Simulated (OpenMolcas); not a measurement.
# Os²⁺ among point charges: CASSCF and CASPT2 levels and susceptibility

Aim: the splitting of the states of Os²⁺ in the field of 6 point charges, its lowest levels with spin-orbit coupling and its magnetic susceptibility.

Method: state-averaged CASSCF and CASPT2, spin-orbit coupling by RASSI with atomic mean-field integrals. Code: OpenMolcas 26.06.

### 1 The atom as given

```
Species                           : Os²⁺ (osmium, Z = 76, 74 electrons)
Basis                             : ANO-RCC-VDZP [7s6p4d2f1g], 68 functions
Scalar Hamiltonian                : DKH2, point nucleus
Inactive shells                   : 1s 2s 2p 3s 3p 3d 4s 4p 4d 4f 5s 5p
Active space                      : 6 electrons in 5 orbitals (5d)
Some configurations of this space : 5d6
Orbitals                          : optimised for each spin and parity, averaged over all roots
```

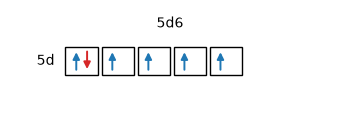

Occupation of the outer shells (arrows by Hund's rule).

The ion sits among 6 point charges of -1 e arranged as a tetragonal octahedron (D4h), 1.9 Å from the ion, with the axial distance 1.881 Å.

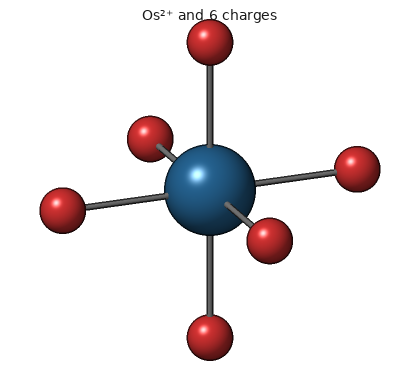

The ion and the point charges (red).

Each step is its own input file, run in one work folder so that later steps find the files of earlier ones. Labels, J, g values, rates, χT and fits are worked out afterwards by a script from the matrices that RASSI stores. The input lists half of the charges; inversion (Group=XYZ) makes the rest.

### 2 Basis and integrals

The input, a.inp:

```
&GATEWAY
Coord
1

Os 0.0 0.0 0.0
Basis=ANO-RCC-VDZP
Group=XYZ
NoMove
AngMom=0.0 0.0 0.0
AMFI
XField
3 Angstrom 0
1.900000 0.000000 0.000000 -1.000000
0.000000 1.900000 0.000000 -1.000000
0.000000 0.000000 1.881000 -1.000000
&SEWARD
```

Started as:

```
$ OMP_NUM_THREADS=1 MOLCAS_MEM=1689 MOLCAS_PROJECT=a pymolcas a.inp > a.log
```

The log of the run:

```text
Basis set label: OS.ANO-RCC...7S6P4D2F1G.

      Electronic valence basis set:
      ------------------
      Associated Effective Charge  76.000000 au
      Associated Actual Charge     76.000000 au
      Nuclear Model: Point charge

      Shell  nPrim  nBasis  Cartesian Spherical Contaminant
         s      24       7        X
         p      21       6        X
         d      15       4                 X
         f      11       2                 X
         g       4       1                 X
                  Relativistic Douglas-Kroll-Hess integrals:
                    - DKH order of Hamiltonian: 2
                    - DKH order of Properties : 0
                  Atomic mean-field integrals
```

### 3 Reference wave functions, quintets of even parity, 5 roots

The input, a.inp:

```
&RASSCF
FileOrb=start.orb
Symmetry=1
Spin=5
nActEl=6 0 0
Inactive=15 19
Ras2=5 0
CIRoot=5 5 1
SDav=5
CIMx=300
Iter=120 100
PrWF=0.3
OrbListing=Nothing
MaxOrb=0
>>> COPY $Project.JobIph JOB001
```

Started as:

```
$ OMP_NUM_THREADS=1 MOLCAS_MEM=1689 MOLCAS_PROJECT=a pymolcas a.inp > a.log
```

start.orb holds the contracted functions of the basis, ordered by shell, or the orbitals of the step before.

The log of the run, cut to the lines that bear on the results:

```text
[...]
      Number of active orbitals                  5
[...]
      Spin quantum number                      2.0
[...]
      Active orbitals                            5   0
[...]
      Number of CSFs                             5
      Number of root(s) required                 5
[...]
      Convergence after 15 iterations
[...]
      Natural orbitals and occupation numbers for root  1
      sym 1:   2.000000   1.000000   1.000000   1.000000   1.000000
      Natural orbitals and occupation numbers for root  2
      sym 1:   1.000000   2.000000   1.000000   1.000000   1.000000
      Natural orbitals and occupation numbers for root  3
      sym 1:   1.000000   1.000000   1.000000   2.000000   1.000000
::    RASSCF root number  1 Total energy: -17240.15825951
::    RASSCF root number  2 Total energy: -17240.15787602
::    RASSCF root number  3 Total energy: -17240.15787602
::    RASSCF root number  4 Total energy: -17240.10328169
::    RASSCF root number  5 Total energy: -17240.10151911
```

### 4 CASSCF: triplets of even parity, 45 roots

The input, a.inp:

```
&RASSCF
FileOrb=start.orb
Symmetry=1
Spin=3
nActEl=6 0 0
Inactive=15 19
Ras2=5 0
CIRoot=45 45 1
SDav=45
CIMx=300
Iter=120 100
PrWF=0.3
OrbListing=Nothing
MaxOrb=0
>>> COPY $Project.JobIph JOB002
```

The log of the run, cut to the lines that bear on the results:

```text
[...]
      Number of active orbitals                  5
[...]
      Spin quantum number                      1.0
[...]
      Active orbitals                            5   0
[...]
      Number of CSFs                            45
      Number of root(s) required                45
[...]
      Convergence after 13 iterations
[...]
      Natural orbitals and occupation numbers for root  1
      sym 1:   1.028759   1.954655   0.036691   1.954655   1.025241
      Natural orbitals and occupation numbers for root  2
      sym 1:   1.241676   1.955101   0.797031   1.741198   0.264994
      Natural orbitals and occupation numbers for root  3
      sym 1:   1.741198   1.955101   0.797031   1.241676   0.264994
::    RASSCF root number  1 Total energy: -17240.12755150
::    RASSCF root number  2 Total energy: -17240.12696149
::    RASSCF root number  3 Total energy: -17240.12696149
[...]
::    RASSCF root number 27 Total energy: -17240.01964981
::    RASSCF root number 28 Total energy: -17240.01964981
::    RASSCF root number 29 Total energy: -17240.01902538
::    RASSCF root number 30 Total energy: -17240.01813409
```

### 5 CASSCF: singlets of even parity, 50 roots

The input, a.inp:

```
&RASSCF
FileOrb=start.orb
Symmetry=1
Spin=1
nActEl=6 0 0
Inactive=15 19
Ras2=5 0
CIRoot=50 50 1
SDav=50
CIMx=300
Iter=120 100
PrWF=0.3
OrbListing=Nothing
MaxOrb=0
>>> COPY $Project.JobIph JOB003
```

Started as:

```
$ OMP_NUM_THREADS=1 MOLCAS_MEM=1689 MOLCAS_PROJECT=a pymolcas a.inp > a.log
```

The log of the run, cut to the lines that bear on the results:

```text
[...]
      Number of active orbitals                  5
[...]
      Spin quantum number                      0.0
[...]
      Active orbitals                            5   0
[...]
      Number of CSFs                            50
      Number of root(s) required                50
[...]
      Convergence after 13 iterations
[...]
      Natural orbitals and occupation numbers for root  1
      sym 1:   1.969853   1.969853   0.044745   1.968874   0.046676
      Natural orbitals and occupation numbers for root  2
      sym 1:   1.979659   1.979659   0.037190   1.002414   1.001079
      Natural orbitals and occupation numbers for root  3
      sym 1:   1.004829   1.975833   0.041732   1.977396   1.000211
::    RASSCF root number  1 Total energy: -17240.13740354
::    RASSCF root number  2 Total energy: -17240.09621842
::    RASSCF root number  3 Total energy: -17240.09573993
[...]
::    RASSCF root number 27 Total energy: -17239.97682661
::    RASSCF root number 28 Total energy: -17239.97657710
::    RASSCF root number 29 Total energy: -17239.97634079
::    RASSCF root number 30 Total energy: -17239.96697298
```

(Part 1 of 2 ends here.)

Cost: of two timed runs behind this, the shorter took 11 s of wall time and the longer 32 s, on one thread of Intel Xeon Platinum 8559C (Emerald Rapids). The hosts were shared with other jobs.
